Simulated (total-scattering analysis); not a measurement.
# Amorphous Si quenched at different rates

Shown are three simulated samples of amorphous Si at 300 K that differ in quench rate. The method: classical molecular dynamics, modified Tersoff potential (Kumagai, Izumi, Hara and Sakai, Comput. Mater. Sci. 39, 457 (2007)). Each curve is an average over some 8 ps.

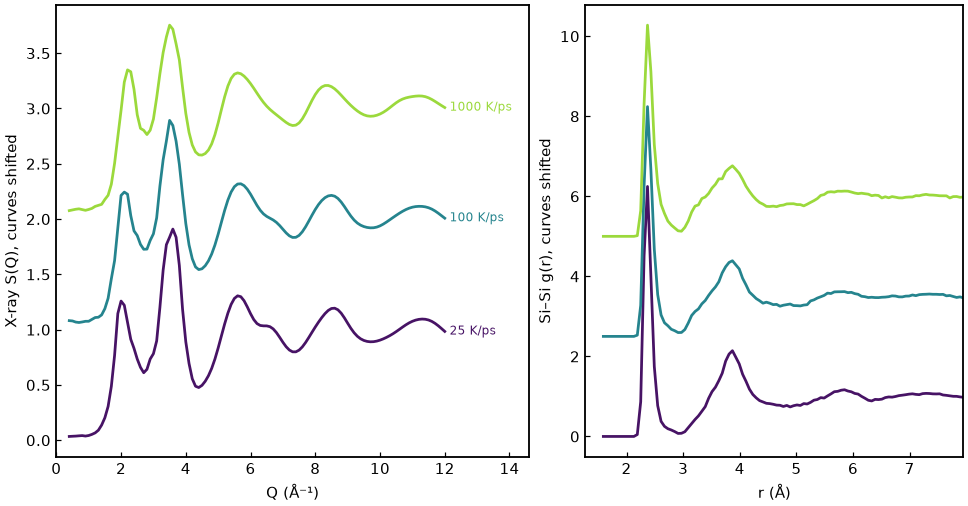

```
quench rate (K/ps)  density (g/cm³)  highest peak of S(Q) (Å⁻¹)  S there  Si–Si distance (Å)  Si around Si up to 2.9 Å  potential energy (meV/atom, from the lowest)
                25             2.38                        3.59     1.91                2.36                       4.3                                             0
               100             2.45                        3.52     1.87                2.37                       4.4                                            31
              1000             2.52                        3.53     1.73                2.37                       4.6                                            59
```

The slowest quench has the sharper S(Q): its highest peak reaches 1.91, that of the fastest 1.73. The slowest quench ends 59 meV per atom under the fastest, since its atoms had more time to find low places. Even 25 K/ps, the slowest rate here, is millions of times faster than melt spinning.

Measured cost of this study's runs, whether or not they are used above (LAMMPS, Si, 500 atoms), all on 1 thread of Arm Neoverse V1, shared host:

| run | wall time |
| --- | --- |
| dynamics of 25365 steps in all | 80 s |
| dynamics of 45102 steps in all | 2.2 min |
| dynamics of 82904 steps in all | 3.5 min |
